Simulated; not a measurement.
# The vacancy V_Sr in SrCl2 (Fm-3m) at charge +1

Wanted: the geometry of V_Sr at charge +1 in SrCl2 (Fm-3m), and the states that it brings. We take a cell of 54 host atoms with 1 Sr taken out.

Main program and level: unnamed code; plane-wave PAW DFT, PBEsol; relaxation and single points of a defect supercell at fixed charge in a uniform background.

### 1. The starting structure

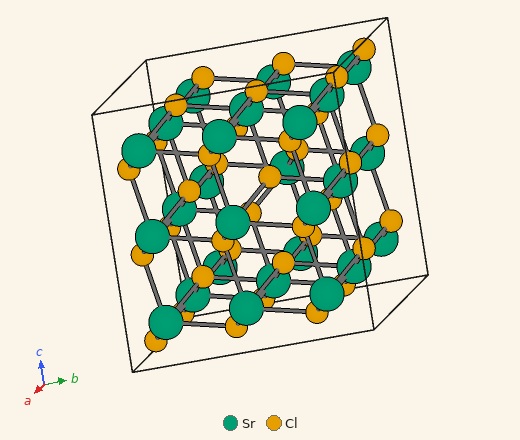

The starting structure, seen slightly off an axis (strontium teal, chlorine orange). Some periodic images of atoms are drawn too.

The cell holds 53 atoms: 17 Sr and 36 Cl. Its edges and angles: a = 9.769 Å, b = 14.653 Å, c = 14.653 Å, α = 60.0°, β = 60.0°, γ = 60.0°. It derives from SrCl2 (space group Fm-3m). Nearest the centre at fractional (0.500, 0.333, 0.667): Cl8 at 2.99 Å, Cl5 at 2.99 Å, Cl42 at 2.99 Å, Cl32 at 2.99 Å, Cl18 at 2.99 Å, Cl14 at 2.99 Å, Cl36 at 2.99 Å, Cl44 at 2.99 Å. The cell carries charge +1.

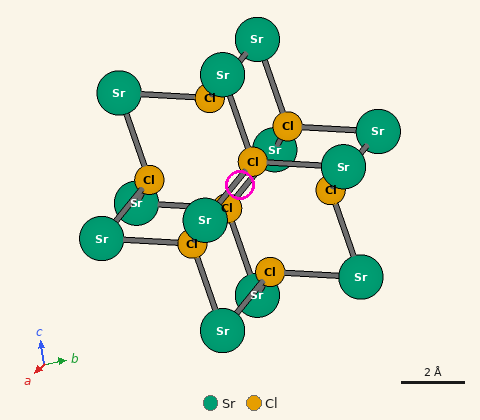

The atoms within 5 Å of the centre. A ring marks the centre wherever it is empty.

Structure file:

```xyz
53
Lattice="0.0000 6.9077 6.9077 10.3615 0.0000 10.3615 10.3615 10.3615 0.0000" Properties=species:S:1:pos:R:3 pbc="T T T"
Sr    0.0000    0.0000    0.0000
Cl    5.1807    5.1807    5.1807
Cl    1.7269    1.7269    1.7269
Sr    3.4538    3.4538    0.0000
Cl    8.6346    8.6346    5.1807
Cl    5.1807    5.1807    1.7269
Sr    6.9077    6.9077    0.0000
Cl   12.0884   12.0884    5.1807
Cl    8.6346    8.6346    1.7269
Sr    3.4538    0.0000    3.4538
Cl    8.6346    5.1807    8.6346
Cl    5.1807    1.7269    5.1807
Sr    6.9077    3.4538    3.4538
Cl   12.0884    8.6346    8.6346
Cl    8.6346    5.1807    5.1807
Sr   10.3615    6.9077    3.4538
Cl   15.5422   12.0884    8.6346
Cl   12.0884    8.6346    5.1807
Sr    6.9077    0.0000    6.9077
Cl   12.0884    5.1807   12.0884
Cl    8.6346    1.7269    8.6346
Sr   10.3615    3.4538    6.9077
Cl   15.5422    8.6346   12.0884
Cl   12.0884    5.1807    8.6346
Sr   13.8153    6.9077    6.9077
Cl   18.9961   12.0884   12.0884
Cl   15.5422    8.6346    8.6346
Sr    0.0000    3.4538    3.4538
Cl    5.1807    8.6346    8.6346
Cl    1.7269    5.1807    5.1807
Sr    3.4538    6.9077    3.4538
Cl    8.6346   12.0884    8.6346
Cl    5.1807    8.6346    5.1807
Sr    6.9077   10.3615    3.4538
Cl   12.0884   15.5422    8.6346
Cl    8.6346   12.0884    5.1807
Sr    3.4538    3.4538    6.9077
Cl    8.6346    8.6346   12.0884
Cl    5.1807    5.1807    8.6346
Sr    6.9077    6.9077    6.9077
Cl   12.0884   12.0884   12.0884
Cl    8.6346    8.6346    8.6346
Cl   15.5422   15.5422   12.0884
Cl   12.0884   12.0884    8.6346
Sr    6.9077    3.4538   10.3615
Cl   12.0884    8.6346   15.5422
Cl    8.6346    5.1807   12.0884
Sr   10.3615    6.9077   10.3615
Cl   15.5422   12.0884   15.5422
Cl   12.0884    8.6346   12.0884
Sr   13.8153   10.3615   10.3615
Cl   18.9961   15.5422   15.5422
Cl   15.5422   12.0884   12.0884
```

Screening for the image-charge correction: ε∞ = 3.02, ε0 = 7.80, from a response run on this crystal (DFPT, PBEsol) at that run's own cell.

The cell's shortest repeat is 9.8 Å.

The run is spin-polarised, with the moment locked to 1 μB.

### 2. Relaxing the atoms, PBEsol

Each atom starts 0.05 Å or so off its site in a random direction: a symmetric start keeps its symmetry, and would miss off-centre moves and Jahn–Teller distortions. Forces are taken at one point at (¼, ¼, ¼). The cell holds 1 electron fewer than the neutral one, with a uniform background that keeps it neutral on the whole. The electron count is odd, so at least one spin is unpaired; this run locks the moment at 1 μB.

qp1_M1.relax/input.yaml reads:

```yaml
crystal:
  lattice:
    - [0.0, 3.45382961, 3.45382961]
    - [3.45382961, 0.0, 3.45382961]
    - [3.45382961, 3.45382961, 0.0]
  atoms:
    - { symbol: Sr, position: [0.0, 0.0, 0.0] }
    - { symbol: Cl, position: [0.75, 0.75, 0.75] }
    - { symbol: Cl, position: [0.25, 0.25, 0.25] }
  supercell: [2, 3, 3]
  defects: [{ vacancy: 42 }]
total_charge: 1
basis:
  ecutwfc: 420
  xc_grid: 2
hamiltonian:
  xc: pbesol
kpoints:
  mp_grid: { grid: [1, 1, 1], shift: [0.25, 0.25, 0.25] }
magnetization:
  spin_polarized: true
  initial_magnetization: 1
  spin_locking: { lock_magnetization: hard }
scf:
  occupations: { method: fixed }
  max_iter: 100
output:
  forces: true
  charged_corrections: { epsilon: 3.02, static_epsilon: 7.8 }
relax:
  f_tol: 0.02
  max_steps: 80
  random_displacement: { amplitude: 0.05, seed: 9479 }
checkpoint:
  write: "../qp1_M1.relax.run"
  compress: false
  write_wavefunctions: true
  write_every: 100000
```

On the command line:

```sh
$ dft run input.yaml --threads 4 --pin off --max-ram 14131MiB --backend cpu --events-out ev --progress --plain --runs-dir out
```

Numbers of over 12 decimals in the logs are rounded to 6 here.

Log:

```text
[... repeated set-up lines and file paths are left out, and long positions are rounded to six places ...]
Engine: dft, aarch64-unknown-linux-gnu
Pseudopotentials: kind: paw
Pseudopotential: Sr, paw, valence charge 10, recommended cutoff 420 eV (normal), Sr.paw
Pseudopotential: Cl, paw, valence charge 7, recommended cutoff 420 eV (normal), Cl.paw
Functional definition: PBEsol
  exchange = pbesol_x
  correlation = pbesol_c
Crystal: 53 atoms, lattice volume = 1483.219 Å³
Basis set: ecut = 420 eV, 29085 PW (Γ), exchange–correlation on 144×200×200 points (8 copies of the dense FFT grid, shifted against one another)
Bands: 264, of which v1, the nominal top of the filled ones, is band 211 counted from 1 (210 counted from 0)
Symmetry: 1 space group operations
k-points: 1
Non-local potential: Sr, projectors of the file, l = 0: 3, l = 1: 2, l = 2: 2
Non-local potential: Cl, projectors of the file, l = 0: 2, l = 1: 2, l = 2: 2
PAW form: soft (Blöchl's): semilocal exchange-correlation on the pseudo side does not see the compensation charge
PAW frozen core: Sr, regenerated for the run's functional, and the local potential with it (the file was generated under x = pbe(κ = 0.804, μ = 0.219515), c = pbe(β = 0.066725))
PAW frozen core: Cl, regenerated for the run's functional, and the local potential with it (the file was generated under x = pbe(κ = 0.804, μ = 0.219515), c = pbe(β = 0.066725))
PAW one-centre angular grid: Sr, 110 points (default); XC on 64 Gauss nodes
PAW one-centre angular grid: Cl, 110 points (default); XC on 64 Gauss nodes
Initial density: superposition of atomic densities (chi_scale 0.1, normalization cell, long waves kept (reshape's long-wave potential 0.39 eV rms))
Starting moments: Σ|m| = 1 μB on 53 of 53 sites
Initial wavefunctions: pseudopotential atomic-orbital guess
Functional: x = pbesol(κ = 0.804, μ = 0.123457), c = pbesol(β = 0.046)
SCF iter   1: F=—  HF=-97712.631289 eV  |F-HF|=—  |Δ(HF+E_count)|=         —  Δρ=2.44e-2 (↑2.27e-2 ↓2.44e-2)  dr2=7.57e1  dr2_m=6.80e-2  M=1.000 μB ∫|m|=1.028 μB  β_m=0.30  ethr=3.10e-3  ⟨swp⟩=9.0  Hψ=2002  notcnv=0  defer=100
preconditioner: auto → Resta (q_TF=auto, 2.212 Å⁻¹)  ε∞=3.8  [insulator: Δε(μ)=0.015 eV  Ē_g=9.789 eV  n_scr=280 (ndim 8)  ℏωp=16.3 eV  f_vac=0.021  ε∞_Penn≈3.8]
spin=Collinear: Resta preconditioning applied to the charge; magnetization (m = ρ↑ − ρ↓) channel mixes plain (no charge-response kernel on spin).
SCF iter   2: F=—  HF=-97696.464420 eV  |F-HF|=—  |Δ(HF+E_count)|=    1.62e1  Δρ=1.57e-2 (↑1.41e-2 ↓1.57e-2)  dr2=3.24e1  dr2_m=5.81e-2  M=1.000 μB ∫|m|=1.025 μB  β_m=0.51  ethr=3.10e-3  ⟨swp⟩=4.0  Hψ=931  notcnv=0  defer=100
SCF iter   3: F=—  HF=-97689.935866 eV  |F-HF|=—  |Δ(HF+E_count)|=    6.53e0  Δρ=1.81e-2 (↑1.22e-2 ↓1.81e-2)  dr2=4.13e1  dr2_m=2.76e-1  M=1.000 μB ∫|m|=1.251 μB  β_m=0.42  ethr=3.10e-3  ⟨swp⟩=4.0  Hψ=1317  notcnv=0  defer=103
SCF iter   4: F=—  HF=-97687.152141 eV  |F-HF|=—  |Δ(HF+E_count)|=    2.78e0  Δρ=1.42e-2 (↑9.82e-3 ↓1.42e-2)  dr2=2.48e1  dr2_m=1.67e-1  M=1.000 μB ∫|m|=1.118 μB  β_m=0.36  ethr=3.10e-3  ⟨swp⟩=2.5  Hψ=795  notcnv=0  defer=103
SCF iter   5: F=—  HF=-97685.815557 eV  |F-HF|=—  |Δ(HF+E_count)|=    1.34e0  Δρ=7.95e-3 (↑6.45e-3 ↓7.95e-3)  dr2=6.88e0  dr2_m=3.68e-2  M=1.000 μB ∫|m|=1.125 μB  β_m=0.43  ethr=3.10e-3  ⟨swp⟩=1.5  Hψ=569  notcnv=0  defer=102
SCF iter   6: F=—  HF=-97685.309971 eV  |F-HF|=—  |Δ(HF+E_count)|=   5.06e-1  Δρ=6.41e-3 (↑3.88e-3 ↓6.41e-3)  dr2=3.54e0  dr2_m=4.77e-2  M=1.000 μB ∫|m|=1.120 μB  β_m=0.51  ethr=1.63e-3  ⟨swp⟩=2.0  Hψ=441  notcnv=0  defer=102
SCF iter   7: F=—  HF=-97685.296625 eV  |F-HF|=—  |Δ(HF+E_count)|=   1.33e-2  Δρ=6.95e-3 (↑4.63e-3 ↓6.95e-3)  dr2=5.60e0  dr2_m=4.32e-2  M=1.000 μB ∫|m|=1.087 μB  β_m=0.44  ethr=8.40e-4  ⟨swp⟩=2.5  Hψ=693  notcnv=0  defer=103
SCF iter   8: F=—  HF=-97685.375504 eV  |F-HF|=—  |Δ(HF+E_count)|=   7.89e-2  Δρ=8.27e-3 (↑7.16e-3 ↓8.27e-3)  dr2=9.98e0  dr2_m=3.01e-2  M=1.000 μB ∫|m|=1.073 μB  β_m=0.31  ethr=8.40e-4  ⟨swp⟩=2.0  Hψ=511  notcnv=0  defer=103
SCF iter   9: F=—  HF=-97685.077040 eV  |F-HF|=—  |Δ(HF+E_count)|=   2.98e-1  Δρ=4.85e-3 (↑3.13e-3 ↓4.85e-3)  dr2=2.19e0  dr2_m=2.01e-2  M=1.000 μB ∫|m|=1.158 μB  β_m=0.27  ethr=8.40e-4  ⟨swp⟩=1.5  Hψ=507  notcnv=0  defer=102
SCF iter  10: F=—  HF=-97684.989098 eV  |F-HF|=—  |Δ(HF+E_count)|=   8.79e-2  Δρ=2.03e-3 (↑1.48e-3 ↓2.03e-3)  dr2=4.50e-1  dr2_m=4.62e-3  M=1.000 μB ∫|m|=1.157 μB  β_m=0.30  ethr=5.21e-4  ⟨swp⟩=1.0  Hψ=438  notcnv=0  defer=102
SCF iter  11: F=—  HF=-97684.986219 eV  |F-HF|=—  |Δ(HF+E_count)|=   2.88e-3  Δρ=1.58e-3 (↑9.39e-4 ↓1.58e-3)  dr2=1.35e-1  dr2_m=6.51e-3  M=1.000 μB ∫|m|=1.207 μB  β_m=0.30  ethr=1.07e-4  ⟨swp⟩=2.5  Hψ=448  notcnv=0  defer=103
SCF iter  12: F=—  HF=-97685.002843 eV  |F-HF|=—  |Δ(HF+E_count)|=   1.66e-2  Δρ=1.24e-3 (↑7.08e-4 ↓1.24e-3)  dr2=8.00e-2  dr2_m=3.29e-3  M=1.000 μB ∫|m|=1.217 μB  β_m=0.29  ethr=3.21e-5  ⟨swp⟩=2.0  Hψ=510  notcnv=0  defer=103
SCF iter  13: F=—  HF=-97685.008142 eV  |F-HF|=—  |Δ(HF+E_count)|=   5.30e-3  Δρ=6.16e-4 (↑5.09e-4 ↓6.16e-4)  dr2=1.92e-2  dr2_m=1.42e-3  M=1.000 μB ∫|m|=1.253 μB  β_m=0.44  ethr=1.90e-5  ⟨swp⟩=1.5  Hψ=439  notcnv=0  defer=103
SCF iter  14: F=—  HF=-97685.021854 eV  |F-HF|=—  |Δ(HF+E_count)|=   1.37e-2  Δρ=3.88e-4 (↑2.90e-4 ↓3.88e-4)  dr2=1.09e-2  dr2_m=4.41e-4  M=1.000 μB ∫|m|=1.294 μB  β_m=0.42  ethr=4.56e-6  ⟨swp⟩=3.0  Hψ=662  notcnv=0  defer=103
SCF iter  15: F=—  HF=-97685.025856 eV  |F-HF|=—  |Δ(HF+E_count)|=   4.00e-3  Δρ=5.17e-4 (↑1.80e-4 ↓5.17e-4)  dr2=1.05e-2  dr2_m=9.84e-4  M=1.000 μB ∫|m|=1.338 μB  β_m=0.36  ethr=2.60e-6  ⟨swp⟩=2.0  Hψ=537  notcnv=0  defer=103
SCF iter  16: F=—  HF=-97685.028126 eV  |F-HF|=—  |Δ(HF+E_count)|=   2.27e-3  Δρ=2.58e-4 (↑2.58e-4 ↓2.06e-4)  dr2=6.04e-3  dr2_m=2.62e-4  M=1.000 μB ∫|m|=1.354 μB  β_m=0.35  ethr=2.49e-6  ⟨swp⟩=2.0  Hψ=522  notcnv=0  defer=103
SCF iter  17: F=—  HF=-97685.028956 eV  |F-HF|=—  |Δ(HF+E_count)|=   8.30e-4  Δρ=2.26e-4 (↑1.09e-4 ↓2.26e-4)  dr2=2.84e-3  dr2_m=1.80e-4  M=1.000 μB ∫|m|=1.364 μB  β_m=0.33  ethr=1.44e-6  ⟨swp⟩=1.5  Hψ=529  notcnv=0  defer=103
SCF iter  18: F=—  HF=-97685.029268 eV  |F-HF|=—  |Δ(HF+E_count)|=   3.12e-4  Δρ=1.42e-4 (↑1.12e-4 ↓1.42e-4)  dr2=2.97e-4  dr2_m=1.81e-4  M=1.000 μB ∫|m|=1.379 μB  β_m=0.52  ethr=6.75e-7  ⟨swp⟩=1.0  Hψ=438  notcnv=0  defer=103
SCF iter  19: F=—  HF=-97685.029807 eV  |F-HF|=—  |Δ(HF+E_count)|=   5.39e-4  Δρ=1.47e-4 (↑1.07e-4 ↓1.47e-4)  dr2=2.69e-4  dr2_m=1.97e-4  M=1.000 μB ∫|m|=1.406 μB  β_m=0.76  ethr=7.06e-8  ⟨swp⟩=2.0  Hψ=706  notcnv=0  defer=103
[...]
iter 13 did not close the SCF: its close was put off for a magnetic moment that had not settled (scf_convergence_deferred on its scf_iter line)
SCF iter  13: F=-97685.249857 eV  HF=-97685.249857 eV  |F-HF|=1.32e-8  |Δ(HF+E_count)|=   4.28e-9  Δρ=8.98e-7 (↑6.68e-7 ↓8.98e-7)  dr2=2.54e-8  dr2_m=5.12e-9  M=1.000 μB ∫|m|=1.817 μB  β_m=0.49  ethr=1.28e-11  ⟨swp⟩=2.0  Hψ=1289  notcnv=0
iter 14 did not close the SCF: its close was put off for a magnetic moment that had not settled (scf_convergence_deferred on its scf_iter line)
SCF iter  14: F=-97685.249857 eV  HF=-97685.249857 eV  |F-HF|=9.66e-9  |Δ(HF+E_count)|=   5.30e-9  Δρ=8.03e-7 (↑5.73e-7 ↓8.03e-7)  dr2=1.73e-8  dr2_m=5.05e-9  M=1.000 μB ∫|m|=1.817 μB  β_m=0.51  ethr=6.03e-12  ⟨swp⟩=1.0  Hψ=1348  notcnv=0
iter 15 did not close the SCF: its close was put off for a magnetic moment that had not settled (scf_convergence_deferred on its scf_iter line)
SCF iter  15: F=-97685.249857 eV  HF=-97685.249857 eV  |F-HF|=1.75e-8  |Δ(HF+E_count)|=   5.60e-9  Δρ=6.06e-7 (↑6.06e-7 ↓5.25e-7)  dr2=2.31e-8  dr2_m=2.38e-9  M=1.000 μB ∫|m|=1.817 μB  β_m=0.47  ethr=4.12e-12  ⟨swp⟩=1.0  Hψ=1221  notcnv=0
iter 16 did not close the SCF: its close was put off for a magnetic moment that had not settled (scf_convergence_deferred on its scf_iter line)
SCF iter  16: F=-97685.249857 eV  HF=-97685.249857 eV  |F-HF|=3.83e-8  |Δ(HF+E_count)|=   2.65e-9  Δρ=9.08e-7 (↑2.47e-7 ↓9.08e-7)  dr2=4.47e-8  dr2_m=2.85e-9  M=1.000 μB ∫|m|=1.817 μB  β_m=0.37  ethr=4.12e-12  ⟨swp⟩=1.0  Hψ=1100  notcnv=0
iter 17 did not close the SCF: its close was put off for a magnetic moment that had not settled (scf_convergence_deferred on its scf_iter line)
SCF iter  17: F=-97685.249857 eV  HF=-97685.249857 eV  |F-HF|=1.22e-8  |Δ(HF+E_count)|=    0.00e0  Δρ=5.45e-7 (↑2.95e-7 ↓5.45e-7)  dr2=1.56e-8  dr2_m=1.45e-9  M=1.000 μB ∫|m|=1.817 μB  β_m=0.33  ethr=4.12e-12  ⟨swp⟩=1.0  Hψ=1017  notcnv=0
iter 18 did not close the SCF: its close was put off for a magnetic moment that had not settled (scf_convergence_deferred on its scf_iter line)
SCF iter  18: F=-97685.249857 eV  HF=-97685.249857 eV  |F-HF|=1.14e-9  |Δ(HF+E_count)|=  1.02e-10  Δρ=2.90e-7 (↑2.11e-7 ↓2.90e-7)  dr2=1.38e-9  dr2_m=6.97e-10  M=1.000 μB ∫|m|=1.817 μB  β_m=0.55  ethr=3.70e-12  ⟨swp⟩=1.0  Hψ=974  notcnv=0
SCF iter  19: F=-97685.249857 eV  HF=-97685.249857 eV  |F-HF|=1.66e-9  |Δ(HF+E_count)|=   2.75e-9  Δρ=2.17e-7 (↑1.76e-7 ↓2.17e-7)  dr2=2.79e-9  dr2_m=3.05e-10  M=1.000 μB ∫|m|=1.817 μB  ethr=1.00e-12  ⟨swp⟩=1.0  Hψ=1247  notcnv=0
SCF 5 converged in 19 iterations: F = -97685.249857 eV  dr2 = 2.79e-9
relax step   5: F+E_penalty+E_count = -97685.24985749 eV  Δ(F+E_penalty+E_count) = -7.201e-4 eV  max|allowed force component| = 2.368e-3 eV/Å  Δτ_max = 0.0064 Å  (19 SCF iters, accepted)
NSCF: frozen V_eff on 1 k-points
the band table was solved once a step of the walk had ended and its energy, with any forces and stress, was formed, with the checks that follow a solve (2782 applications of the Hamiltonian). They found nothing against the state; [...]
SCF converged after 19 iterations
Stability checked in part: among states of this total moment the steps that led to this state did not find it unstable. No probe was made; neither looks for a lower state of another moment (fixed_total_moment; see scf.lower_state_search)
Magnetization: 1.0000 μB (211.0000 up, 210.0000 down)
Absolute magnetization: 1.8139 μB (∫|ρ↑−ρ↓|, with the PAW one-centre terms)
Spin contamination: 0.3422 ħ² per cell (⟨S²⟩ above its minimum at these occupations)
Per-site moments (μB) at R_I (Å): [(0.000145291, 1.229857), (0.011907, 1.227205), (0.013206, 1.231785), [... 50 left out ...]
Free energy (F): -97685.249857 eV
Harris-Foulkes:  -97685.249857 eV  (|F-HF|=1.66e-9)
Internal energy: -97685.249857 eV  (E = F + TS)
E sigma→0 (E₀):  -97685.249857 eV
Fermi energy:    2.839705 (↑ 2.834346, ↓ 2.839705) eV
--- Per-component energies (eV) ---
  E_band       = -2576.699927
  E_kinetic    = 9954.106766
  E_local      = -20995.352669  (includes V_loc(G=0)·N_el)
  E_nonlocal   = 4496.428598
  E_hartree    = 5848.450513
  E_xc         = -6734.879033
  E_vxc        = -7117.323269  (∫ρ·V_xc dr)
  E_paw        = -68061.269275  (= ΣΔE_a)
  E_vpaw       = -611.463477  (= ΣTr[D̂ρ^β])
  E_aug_tail   = 0.003382  (compensation charges beyond the density's cutoff)
  E_ewald      = -22197.845601
  E_core_change = 5.107462  (= ΣΔE_core)
  E_smearing   = -0.000000  (= −TS)
  E_closure    = 0.000000  (closes the sum)
  E_deformation_potential = 11.510756  (in the stress; not in F)
  Σ components = -97685.249857   (vs F -97685.249857, Δ=0.00e0)
--- Forces (eV/Å), atoms counted from 1 ---
  atom   1  Sr     0.00057637     0.00016593    -0.00075474
  atom   2  Cl     0.00063927    -0.00052107     0.00016392
  [... 2 atoms left out ...]
  atom   5  Cl    -0.00062634    -0.00051003    -0.00076022
  [... 2 atoms left out ...]
  atom   8  Cl     0.00076999     0.00031359     0.00012240
  [... 5 atoms left out ...]
  atom  14  Cl     0.00187725    -0.00043102     0.00139346
  [... 3 atoms left out ...]
  atom  18  Cl     0.00029099    -0.00028821    -0.00053162
  [... 13 atoms left out ...]
  atom  32  Cl    -0.00116354     0.00017631     0.00007411
  [... 3 atoms left out ...]
  atom  36  Cl    -0.00102983     0.00005991    -0.00026519
  [... 5 atoms left out ...]
  atom  42  Cl    -0.00236736     0.00032494     0.00053359
  [... 1 atom left out ...]
  atom  44  Cl     0.00101194    -0.00009137     0.00052158
  [... 3 atoms left out ...]
  atom  48  Sr    -0.00071689     0.00135021    -0.00124352
  [... 2 atoms left out ...]
  atom  51  Sr    -0.00067231    -0.00095312    -0.00145571
  [... 2 atoms left out ...]
  max |Σ_I F_I| component: 1.56e-5 eV/Å
--- Charged-cell corrections in eV (Makov–Payne, q = +1.000 e, ε = 7.800) ---
  F (periodic)     = -97685.249857  (uncorrected; the corrections below are reported, never added to it)
  E_corr1          = +0.226979  (monopole, q²α_M/2εL)
  F Makov-Payne    = -97685.022878  (F + E_corr1; no measured alignment; for a localised charge, not one spread in a band: unchecked)
  no potential alignment in this run, which stands beside a crystal: run the host's input off dft write-host-input, and read the two finished runs by dft place-levels (neither reads a slab, a wire or a sheet, whose cell leaves a vacuum)
--- Band table (eV) ---
  k-point 0 ↑: bands = ["-29.7374", "-29.7366", "-29.7147", "-29.7135", [... 256 left out ...] "10.3595", "10.3715", "10.4211", "10.4635"]
  k-point 0 ↓: bands = ["-29.7375", "-29.7368", "-29.7147", "-29.7132", [... 256 left out ...] "10.3647", "10.3748", "10.4257", "10.4673"]
--- Relaxed structure (5 steps of the walk, 5 accepted, 0 SCFs on fresh bases) ---
  F+E_penalty+E_count = -97685.24985749 eV   max|allowed force component| = 2.368e-3 eV/Å
  atoms:
    - { symbol: Sr, position: [-0.000529, 0.000567, -0.000346] }
    - { symbol: Cl, position: [0.373885, 0.250458, 0.249936] }
    [... 2 atoms left out ...]
    - { symbol: Cl, position: [0.372450, 0.249351, 0.582057] }
    [... 2 atoms left out ...]
    - { symbol: Cl, position: [0.372513, 0.247662, 0.921430] }
    [... 5 atoms left out ...]
    - { symbol: Cl, position: [0.372575, 0.588606, 0.580363] }
    [... 3 atoms left out ...]
    - { symbol: Cl, position: [0.119997, 0.418049, 0.750722] }
    [... 13 atoms left out ...]
    - { symbol: Cl, position: [0.880520, 0.249959, 0.582657] }
    [... 3 atoms left out ...]
    - { symbol: Cl, position: [0.625332, 0.078802, 0.753143] }
    [... 5 atoms left out ...]
    - { symbol: Cl, position: [0.625180, 0.420552, 0.411528] }
    [... 1 atom left out ...]
    - { symbol: Cl, position: [0.630556, 0.417738, 0.750482] }
    [... 3 atoms left out ...]
    - { symbol: Sr, position: [0.498415, 0.666378, 0.334340] }
    [... 2 atoms left out ...]
    - { symbol: Sr, position: [0.499319, 0.665315, 0.667084] }
    [... 2 atoms left out ...]
```

Elapsed: 8.2 min, on 4 threads of Arm Neoverse V2, shared host; peak memory 4.1 GiB; 32 min of CPU time.

Step by step:

| step | energy less that of the first step (eV) | largest force component (eV/Å) |
| --- | --- | --- |
| 1 | 0.0000 | 0.3282 |
| 2 | -0.1917 | 0.0697 |
| 3 | -0.2080 | 0.0382 |
| 4 | -0.2091 | 0.0314 |
| 5 | -0.2098 | 0.0024 |

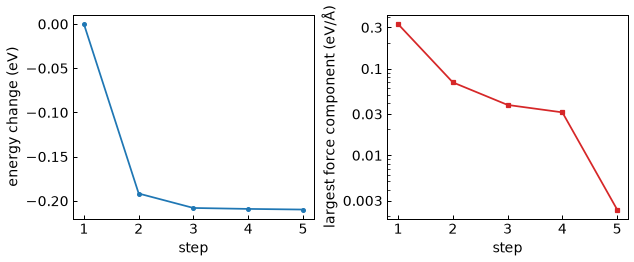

Energy and largest force along the relaxation.

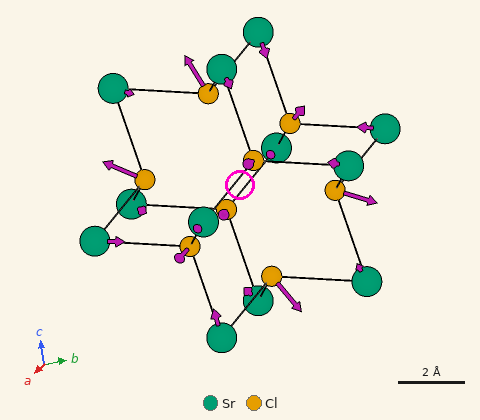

Displacements in the relaxation from the typed sites near the centre, exaggerated, the mean shift taken out; the longest in the cell stands for 0.07 Å. A ring marks the centre wherever it is empty.

The atoms that moved most (Å, from the sites as typed, ahead of the random displacement, the mean shift of all atoms taken out):

| atom | dx | dy | dz | length |
| --- | --- | --- | --- | --- |
| Cl44 | 0.013 | 0.049 | 0.048 | 0.070 |
| Cl42 | -0.016 | -0.046 | 0.040 | 0.064 |
| Cl36 | -0.018 | 0.040 | -0.046 | 0.064 |
| Cl8 | 0.022 | 0.038 | -0.043 | 0.061 |
| Cl14 | 0.021 | -0.042 | 0.037 | 0.059 |
| Cl32 | -0.011 | 0.037 | 0.037 | 0.053 |
| Cl5 | -0.023 | -0.025 | -0.026 | 0.043 |
| Cl18 | 0.019 | -0.022 | -0.021 | 0.036 |

The largest force component ends at 0.0024 eV/Å, within the tolerance of 0.02 eV/Å. The energy fell by 0.21 eV, counted from the randomly displaced start.

Neighbours of the ideal centre at the end:

| atom | distance (Å) |
| --- | --- |
| Cl18 | 3.031 |
| Cl5 | 3.034 |
| Cl32 | 3.035 |
| Cl36 | 3.045 |
| Cl8 | 3.048 |
| Cl42 | 3.053 |
| Cl44 | 3.054 |
| Cl14 | 3.054 |

(Continued in part 2 of 2.)

[Logs are printed without paths, hosts, clocks, repeated set-up lines and the standing remarks that a program may print on its own settings, such as how far it seeks lower states.]

[Hosts, paths, dates, database ids (printed as entryN), source tags and the programs' standing remarks are cut or masked in the printed files.]

[A defect's name tells the site on which it was built; relaxed atoms can leave that site.]

[For some hosts the program warned that the k-mesh of the response run may be too coarse for force constants and the static dielectric constant; such warnings are not shown here.]
